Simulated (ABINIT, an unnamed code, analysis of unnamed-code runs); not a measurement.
# AlN (P6_3mc):Ca_Al-Bi_N, transition levels from a 72-atom cell

At which Fermi levels does Ca_Al-Bi_N in AlN (P6_3mc) change its charge? Model: a cell of 72 host atoms with 1 Al and 1 N taken out and 1 Ca and 1 Bi put in.

Method: plane-wave PAW DFT, LDA, in the unnamed code.

## 1. The starting structure

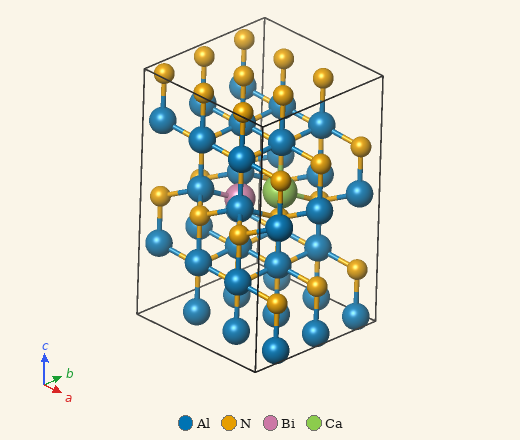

The starting structure, seen slightly off an axis (aluminium blue, nitrogen orange, bismuth pink, calcium green).

The cell holds 72 atoms: 35 Al, 35 N, 1 Bi and 1 Ca. Its edges and angles: a = 9.267 Å, b = 9.267 Å, c = 9.886 Å, α = 90.0°, β = 90.0°, γ = 120.0°. It derives from AlN (space group P6_3mc). Nearest the centre at fractional (0.333, 0.500, 0.470): Bi11 at 0.94 Å, Ca34 at 0.94 Å, Al9 at 2.36 Å, N40 at 2.36 Å, Al10 at 2.38 Å, Al2 at 2.38 Å, N43 at 2.38 Å, N35 at 2.38 Å.

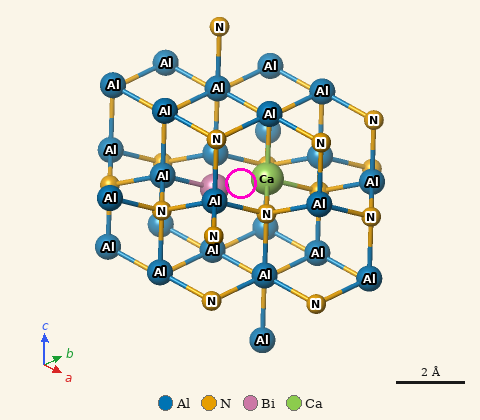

The atoms within 5 Å of the centre. A ring marks the centre wherever it is empty.

Coordinates:

```xyz
72
Lattice="9.2665 0.0000 0.0000 -4.6333 8.0251 0.0000 0.0000 0.0000 9.8861" Properties=species:S:1:pos:R:3 pbc="T T T"
Al    1.5444    0.8917    2.4666
Al    0.0000    1.7833    4.9381
N     1.5444    0.8917    4.3548
N     0.0000    1.7833    1.8833
Al    1.5444    0.8917    7.4096
Al    0.0000    1.7833    9.8812
N     1.5444    0.8917    9.2978
N     0.0000    1.7833    6.8263
Al    0.0000    3.5667    2.4666
Al   -1.5444    4.4584    4.9381
Bi    0.0000    3.5667    4.3548
N    -1.5444    4.4584    1.8833
Al    0.0000    3.5667    7.4096
Al   -1.5444    4.4584    9.8812
N     0.0000    3.5667    9.2978
N    -1.5444    4.4584    6.8263
Al   -1.5444    6.2417    2.4666
Al   -3.0888    7.1334    4.9381
N    -1.5444    6.2417    4.3548
N    -3.0888    7.1334    1.8833
Al   -1.5444    6.2417    7.4096
Al   -3.0888    7.1334    9.8812
N    -1.5444    6.2417    9.2978
N    -3.0888    7.1334    6.8263
Al    4.6333    0.8917    2.4666
Al    3.0888    1.7833    4.9381
N     4.6333    0.8917    4.3548
N     3.0888    1.7833    1.8833
Al    4.6333    0.8917    7.4096
Al    3.0888    1.7833    9.8812
N     4.6333    0.8917    9.2978
N     3.0888    1.7833    6.8263
Al    3.0888    3.5667    2.4666
Ca    1.5444    4.4584    4.9381
N     3.0888    3.5667    4.3548
N     1.5444    4.4584    1.8833
Al    3.0888    3.5667    7.4096
Al    1.5444    4.4584    9.8812
N     3.0888    3.5667    9.2978
N     1.5444    4.4584    6.8263
Al    1.5444    6.2417    2.4666
Al    0.0000    7.1334    4.9381
N     1.5444    6.2417    4.3548
N     0.0000    7.1334    1.8833
Al    1.5444    6.2417    7.4096
Al    0.0000    7.1334    9.8812
N     1.5444    6.2417    9.2978
N     0.0000    7.1334    6.8263
Al    7.7221    0.8917    2.4666
Al    6.1777    1.7833    4.9381
N     7.7221    0.8917    4.3548
N     6.1777    1.7833    1.8833
Al    7.7221    0.8917    7.4096
Al    6.1777    1.7833    9.8812
N     7.7221    0.8917    9.2978
N     6.1777    1.7833    6.8263
Al    6.1777    3.5667    2.4666
Al    4.6333    4.4584    4.9381
N     6.1777    3.5667    4.3548
N     4.6333    4.4584    1.8833
Al    6.1777    3.5667    7.4096
Al    4.6333    4.4584    9.8812
N     6.1777    3.5667    9.2978
N     4.6333    4.4584    6.8263
Al    4.6333    6.2417    2.4666
Al    3.0888    7.1334    4.9381
N     4.6333    6.2417    4.3548
N     3.0888    7.1334    1.8833
Al    4.6333    6.2417    7.4096
Al    3.0888    7.1334    9.8812
N     4.6333    6.2417    9.2978
N     3.0888    7.1334    6.8263
```

Screening for the image-charge correction: ε∞ = (4.48, 4.48, 4.71), ε0 = (8.13, 8.13, 9.66), computed on the host (DFPT, PBEsol (unnamed code)).

The cell's shortest repeat is 9.3 Å.

## 2. The unnamed code: the charge states

Each charge needs its own total energy at its own relaxed structure. The atoms start from small random displacements, which break the symmetry of the ideal sites. A uniform background keeps charged cells neutral.

Method: plane-wave PAW DFT, LDA. One state in full; the table below says how the others differ.

Contents of input.yaml:

```yaml
crystal:
  lattice:
    - [9.2665478325, 8.54e-08, 0.0]
    - [-4.6332739902, 8.0250657856, 0.0]
    - [0.0, 0.0, 9.8860872122]
  atoms:
    - { symbol: Al, position: [0.2262316913, 0.1169399246, 0.2480398327] }
    - { symbol: Al, position: [0.1149521882, 0.2199055113, 0.499790178] }
    - { symbol: "N", position: [0.228081136, 0.1147678685, 0.4389182755] }
    - { symbol: "N", position: [0.1062792674, 0.2231951661, 0.1901736066] }
    - { symbol: Al, position: [0.2280123594, 0.1120184001, 0.749629975] }
    - { symbol: Al, position: [0.1168950982, 0.2238869719, 1.0009892205] }
    - { symbol: "N", position: [0.217003639, 0.1092870894, 0.9378347764] }
    - { symbol: "N", position: [0.1060498576, 0.2184573632, 0.687784719] }
    - { symbol: Al, position: [0.2170142032, 0.4421753623, 0.2467438266] }
    - { symbol: Al, position: [0.110277479, 0.5579615938, 0.5037589093] }
    - { symbol: Bi, position: [0.2190908753, 0.4473639144, 0.4392962031] }
    - { symbol: "N", position: [0.1080250366, 0.5569317581, 0.187060399] }
    - { symbol: Al, position: [0.2166045198, 0.442086296, 0.7473560196] }
    - { symbol: Al, position: [0.1122593106, 0.5609936355, 1.0014831901] }
    - { symbol: "N", position: [0.2213108733, 0.4477835364, 0.9369793506] }
    - { symbol: "N", position: [0.1099413114, 0.5544615351, 0.6855532101] }
    - { symbol: Al, position: [0.2241815442, 0.7774013254, 0.2541317867] }
    - { symbol: Al, position: [0.1092954257, 0.8920666444, 0.5024587072] }
    - { symbol: "N", position: [0.2212110501, 0.7747356229, 0.4448856909] }
    - { symbol: "N", position: [0.113397788, 0.8887226258, 0.1859562004] }
    - { symbol: Al, position: [0.2180890468, 0.7719962559, 0.7480197312] }
    - { symbol: Al, position: [0.1147810858, 0.8880819209, 1.0027535293] }
    - { symbol: "N", position: [0.2253046578, 0.7838800278, 0.939477513] }
    - { symbol: "N", position: [0.1116690326, 0.8943891058, 0.6893051786] }
    - { symbol: Al, position: [0.5569767719, 0.1147520689, 0.2454150374] }
    - { symbol: Al, position: [0.4479280485, 0.2280495212, 0.4977938775] }
    - { symbol: "N", position: [0.5523341157, 0.110502666, 0.4362719658] }
    - { symbol: "N", position: [0.4490783393, 0.2222533452, 0.1931131135] }
    - { symbol: Al, position: [0.5536909154, 0.115233727, 0.7485865255] }
    - { symbol: Al, position: [0.4460895446, 0.227098333, 0.9964427404] }
    - { symbol: "N", position: [0.557984083, 0.1077658622, 0.9423493854] }
    - { symbol: "N", position: [0.4438808755, 0.2247977632, 0.6947637053] }
    - { symbol: Al, position: [0.5613687566, 0.4492440551, 0.2499059983] }
    - { symbol: Ca, position: [0.4388335363, 0.5546980845, 0.4982771675] }
    - { symbol: "N", position: [0.553108593, 0.4481831421, 0.4405113967] }
    - { symbol: "N", position: [0.4463875495, 0.5514242265, 0.1900358431] }
    - { symbol: Al, position: [0.5586528953, 0.4477649217, 0.7454401147] }
    - { symbol: Al, position: [0.448665345, 0.5567052281, 0.9958925701] }
    - { symbol: "N", position: [0.5575575615, 0.4479410785, 0.9446771808] }
    - { symbol: "N", position: [0.4460170658, 0.5534041826, 0.6945435869] }
    - { symbol: Al, position: [0.5568444735, 0.7740239503, 0.2467655937] }
    - { symbol: Al, position: [0.4394233293, 0.8856804195, 0.4965800294] }
    - { symbol: "N", position: [0.550149569, 0.7773500671, 0.4391661272] }
    - { symbol: "N", position: [0.4486428941, 0.8873771453, 0.1889141673] }
    - { symbol: Al, position: [0.5583111875, 0.7834024337, 0.7473272906] }
    - { symbol: Al, position: [0.4441343519, 0.883352993, 0.9997809204] }
    - { symbol: "N", position: [0.5539553748, 0.7768927342, 0.9453852164] }
    - { symbol: "N", position: [0.4504022, 0.8924118733, 0.6891085773] }
    - { symbol: Al, position: [0.8855027731, 0.1092267401, 0.2452604006] }
    - { symbol: Al, position: [0.7753825139, 0.2223864848, 0.4950110698] }
    - { symbol: "N", position: [0.8867287637, 0.1107948784, 0.4451874791] }
    - { symbol: "N", position: [0.7801507609, 0.2275686502, 0.1879162739] }
    - { symbol: Al, position: [0.8937148454, 0.1157251076, 0.7470574247] }
    - { symbol: Al, position: [0.7804123001, 0.2282188514, 0.9981724947] }
    - { symbol: "N", position: [0.8845364507, 0.1082905862, 0.9440660783] }
    - { symbol: "N", position: [0.7739698037, 0.2176424281, 0.6873780227] }
    - { symbol: Al, position: [0.8883796203, 0.4400717204, 0.2462603676] }
    - { symbol: Al, position: [0.7722312638, 0.5541462255, 0.5014187029] }
    - { symbol: "N", position: [0.8886493878, 0.4444502113, 0.4455504084] }
    - { symbol: "N", position: [0.7818318074, 0.5587182316, 0.1941879522] }
    - { symbol: Al, position: [0.8907037969, 0.448903801, 0.7459914507] }
    - { symbol: Al, position: [0.774549813, 0.5567283142, 0.99605386] }
    - { symbol: "N", position: [0.8832825833, 0.4428193339, 0.9385876384] }
    - { symbol: "N", position: [0.776122403, 0.5559320223, 0.6952413008] }
    - { symbol: Al, position: [0.8945034561, 0.7797600976, 0.2515537748] }
    - { symbol: Al, position: [0.7715937837, 0.8856351078, 0.5000998142] }
    - { symbol: "N", position: [0.8855913679, 0.7715515484, 0.4405686228] }
    - { symbol: "N", position: [0.7725557325, 0.8852295792, 0.1879201678] }
    - { symbol: Al, position: [0.8927348194, 0.7756154317, 0.7505834839] }
    - { symbol: Al, position: [0.7762227494, 0.8840466376, 0.99642478] }
    - { symbol: "N", position: [0.8840286801, 0.7776178731, 0.938155676] }
    - { symbol: "N", position: [0.7822461885, 0.893833394, 0.6929409805] }
total_charge: -1
basis:
  ecutwfc: 420
  xc_grid: 2
hamiltonian:
  xc: lda
kpoints:
  mp_grid: { grid: [1, 1, 1], shift: [0.25, 0.25, 0.25] }
scf:
  occupations: { method: fixed }
  max_iter: 100
output:
  forces: true
  eigenvalues: unsolved
  write_density: true
  write_potential: true
  volumetric_format: npy
relax:
  f_tol: 0.02
  max_steps: 70
```

Started as:

```console
dft run input.yaml --threads 4 --pin off --max-ram 7536MiB --backend cpu --events-out ev --progress --plain --runs-dir out
```

Numbers of over 12 decimals in the logs are rounded to 6 here.

Log:

```text
[... repeated set-up lines and file paths are left out, and long positions are rounded to six places ...]
settings of this run that can trade accuracy for cost: output.eigenvalues: unsolved. Do not mix this run's numbers with those of runs without the same settings; the input reference describes each key
The last accepted step is kept in <dir> (removed where the run ends without a failure and the disk answers)
Engine: dft, aarch64-unknown-linux-gnu
Pseudopotentials: kind: paw
Pseudopotential: Al, paw, valence charge 3, recommended cutoff 420 eV (normal), Al.paw
Pseudopotential: N, paw, valence charge 5, recommended cutoff 420 eV (normal), N.paw
Pseudopotential: Bi, paw, valence charge 15, recommended cutoff 420 eV (normal), Bi.paw
Pseudopotential: Ca, paw, valence charge 10, recommended cutoff 420 eV (normal), Ca.paw
Functional definition: SPW92
  exchange = slater_x
  correlation = pw_c
Crystal: 72 atoms, lattice volume = 735.175 Å³
[...]
F+E_penalty+E_count = -44984.98735439 eV   max|allowed force component| = 8.540e-3 eV/Å
  atoms:
    - { symbol: Al, position: [0.217344, 0.110916, 0.250088] }
    - { symbol: Al, position: [0.102679, 0.200504, 0.513969] }
    [... 6 atoms left out ...]
    - { symbol: Al, position: [0.227014, 0.447426, 0.183041] }
    - { symbol: Al, position: [0.101462, 0.570682, 0.514295] }
    - { symbol: Bi, position: [0.281959, 0.476711, 0.431378] }
    [... 1 atom left out ...]
    - { symbol: Al, position: [0.216847, 0.442488, 0.748481] }
    [... 20 atoms left out ...]
    - { symbol: Ca, position: [0.569035, 0.618462, 0.551868] }
    - { symbol: N, position: [0.579569, 0.429501, 0.425799] }
    - { symbol: N, position: [0.459716, 0.563148, 0.162369] }
    [... 3 atoms left out ...]
    - { symbol: N, position: [0.446799, 0.557040, 0.753763] }
    [... 2 atoms left out ...]
    - { symbol: N, position: [0.580656, 0.818918, 0.425786] }
    [... 29 atoms left out ...]
settings of this run that can trade accuracy for cost: output.eigenvalues: unsolved. Do not mix this run's numbers with those of runs without the same settings; the input reference describes each key
[key lines of the parts left out:]
SCF converged after 5 iterations
Free energy (F): -44984.987354 eV
Fermi energy:    9.834444 eV
```

It took 91 s on 4 threads of Arm Neoverse V2, shared host; peak memory 1.1 GiB; 5.7 min of CPU time.

The runs, on 4 threads of Arm Neoverse V2, shared host:

```
charge  moment held (μB)                k-points  occupations    outcome  force calls  largest force component (eV/Å)     time
    −1           no spin  one point at (¼, ¼, ¼)        fixed  converged           12                          0.0085     91 s
    −2                 1  one point at (¼, ¼, ¼)        fixed  converged           12                           0.012  3.4 min
     0                 1  one point at (¼, ¼, ¼)        fixed  converged           12                           0.011  3.3 min
    +1           no spin  one point at (¼, ¼, ¼)        fixed  converged           18                           0.016  2.5 min
```

## 3. Corrections and levels

A charged cell interacts with its periodic copies and the background. The energy of a point charge, screened by the host's static dielectric constant, removes the leading part. The potential at far atoms (Gaussian weight of 0.7 Å), less the host's and less the model's, gives a shift, which enters times the charge.

The host is the defect-free supercell at the same k-points; band edges come from the unit cell, dense mesh. Chemical potentials: Al (fcc), Bi (A7 rhombohedral), Ca (fcc) and N (N2 molecule), in the same program.

unnamed code, by state, in eV:

```
charge  moment (μB)  energy over the host, electrons at the valence top  point-charge term  shift at far sites  its spread  correction
    −2            1                                           -12951.10              1.059               0.528       0.139       0.004
    −1            0                                           -12956.10              0.265               0.489       0.136      -0.224
     0            1                                           -12958.90              0.000               0.447       0.148       0.000
    +1            0                                           -12961.30              0.265               0.419       0.147       0.683
```

Potentials at atomic sites for charge −2, some of the atoms:

```
atom  distance from the model charge, at the starting site (Å)  potential less the host's (eV)  point-charge model (eV)
Al10                                                     2.589                           0.420                    0.273
Al13                                                     2.900                           0.495                    0.220
Al41                                                     3.227                           0.984                    0.076
  N8                                                     3.390                           0.333                    0.035
 N51                                                     3.816                           0.506                   -0.035
 Al1                                                     3.893                           0.655                   -0.068
 Al5                                                     4.288                           0.189                   -0.124
Al57                                                     4.448                           0.480                   -0.130
Al61                                                     4.840                           0.118                   -0.170
 N27                                                     4.956                           0.728                   -0.114
 N39                                                     5.304                           0.183                   -0.175
 N24                                                     5.442                           0.269                   -0.178
 N23                                                     5.678                           0.199                   -0.217
 N55                                                     6.094                           0.214                   -0.239
```

Levels between the charges obtained, the lowest state of each, in eV from the valence top:

```
  level  corrected  uncorrected
 (+1/0)      1.792        2.476
 (0/−1)      2.499        2.723
(−1/−2)      5.290        5.062
```

Limit set by the element alone; other compounds of these elements are not counted. Chemical potentials from the elements' reference states: Al 0.00 eV, N -3.41 eV, Ca 0.00 eV, Bi 0.00 eV. Formation energy by charge state (Al-rich; gap 4.42 eV):

```
charge  at valence top (eV)  at conduction bottom (eV)  correction included (eV)
    +1                 7.97                      12.39                      0.68
     0                 9.76                       9.76                      0.00
    −1                12.26                       7.85                     -0.22
    −2                17.55                       8.72                      0.00
```

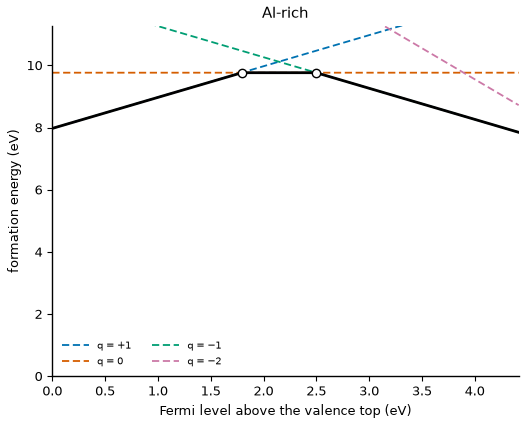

Formation energy against Fermi level; the thick line follows the lowest charge state and circles mark the transition levels.

Limit set by the element alone; other compounds of these elements are not counted. Chemical potentials from the elements' reference states: N 0.00 eV, Al -3.41 eV, Ca 0.00 eV, Bi 0.00 eV. Formation energy by charge state (N-rich; gap 4.42 eV):

```
charge  at valence top (eV)  at conduction bottom (eV)  correction included (eV)
    +1                 7.97                      12.39                      0.68
     0                 9.76                       9.76                      0.00
    −1                12.26                       7.85                     -0.22
    −2                17.55                       8.72                      0.00
```

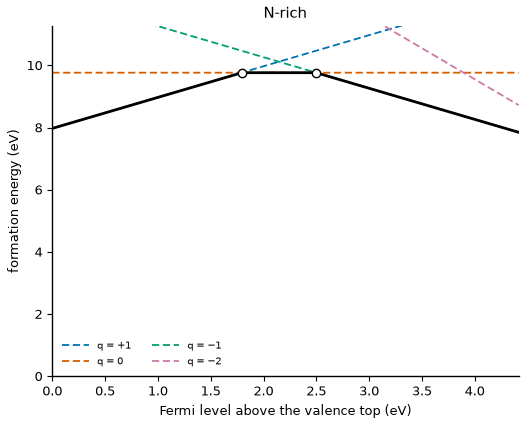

Formation energy against Fermi level; the thick line follows the lowest charge state and circles mark the transition levels.

## 4. Results

```json
{
 "gap of the host": "4.42 eV",
 "level (plus 1/0)": "1.79 eV above the valence top",
 "level (0/minus 1)": "2.50 eV above the valence top",
 "formation energy at charge plus 1, Fermi level at the valence top, the exchanged atoms from their elements": "11.38 eV",
 "formation energy at charge 0, Fermi level at the valence top, the exchanged atoms from their elements": "13.17 eV",
 "formation energy at charge minus 1, Fermi level at the valence top, the exchanged atoms from their elements": "15.67 eV"
}
```

**Reading.** With the unnamed code, Ca_Al-Bi_N has (+1/0) at 1.79 and (0/−1) at 2.50 eV above the valence top, in a gap of 4.42 eV (charges −2 to +1 were run). The largest correction, 0.683 eV at charge +1, is 0.265 eV from the point charge and 0.419 eV from the shift. Of the steps between neighbouring charges, (−1/−2) (5.29 eV) lies outside the gap. Where such a step puts a carrier into a host band, it costs more at these k-points than at the band edge (no band-filling term is applied), and its value means little; where the carrier stays bound, the too small gap or a large relaxation puts the step outside. At this k-point the host supercell misses the unit cell's energy on a dense mesh by 0.015 eV an atom, so the levels may move on a mesh. The largest move off an ideal site is 1.2 Å at charge 0 and 1.3 Å at +1; each charge was relaxed from one start, so a lower structure may have been missed. At charge +1, the highest that was run, a filled one-electron level stands about 1.7 eV above the valence top, so further levels may lie in the gap at charges that weren't run. The potential shift scatters over the far sites; times the charge that is up to 0.28 eV, a measure of how far the corrections hold. The foreign element is taken from its own standard phase; compounds that it forms with the host's elements would lower its chemical potential, for oxides and fluorides by several eV, and raise these energies as much. The elemental reference is the N2 molecule, taken at 0 K, with no correction of the binding and no zero-point energy. Keep in mind: one k-point off the zone centre stands for the whole zone; LDA makes the gap too small and tends to spread out bound carriers; spin–orbit coupling, which can matter with heavy atoms, is left out.

[Logs are printed without paths, hosts, clocks, repeated set-up lines and the standing remarks that a program may print on its own settings, such as how far it seeks lower states.]

[Hosts, paths, dates, database ids (printed as entryN), source tags and the programs' standing remarks are cut or masked in the printed files.]

[Where a table of states has a column of steps, it counts the stored structures, which are thinned; the runs took as many ionic steps or more.]

[For some hosts the program warned that the k-mesh of the response run may be too coarse for force constants and the static dielectric constant; such warnings are not shown here.]
